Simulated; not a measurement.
# H interstitial in Ga₂S₃: how the atoms around it move

An H interstitial in Ga₂S₃, a crystal with space group Cc: charge state −1, in a supercell of 81 atoms. The atoms were relaxed with PBEsol.

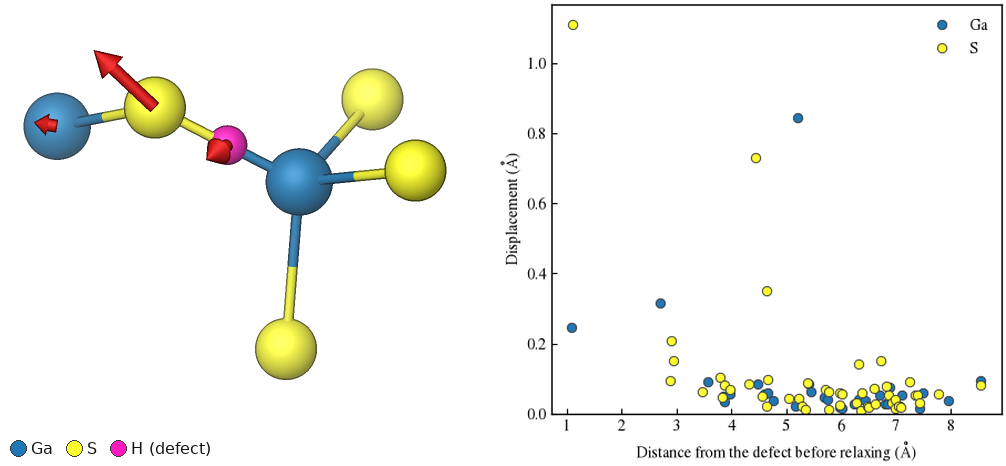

Left: the surroundings of the defect before relaxing, with arrows that show the displacements. Right: how far each other atom moves.

The nearest neighbours of the H atom are one Ga and one S. Their distance from it grows from 1.10 to 1.81 Å on average. H itself leaves the site's centre by 0.50 Å. The largest displacement of another atom is 1.11 Å; beyond 6.4 Å, half the shortest distance between a defect and its periodic image, no atom moves by more than 0.16 Å.

Run time: 11 min on 4 threads of Arm Neoverse V2, shared host (relaxation of atoms, PBEsol, Ga32HS48, 81 atoms, charge -1, k-mesh 1×1×1, cutoff 420 eV).
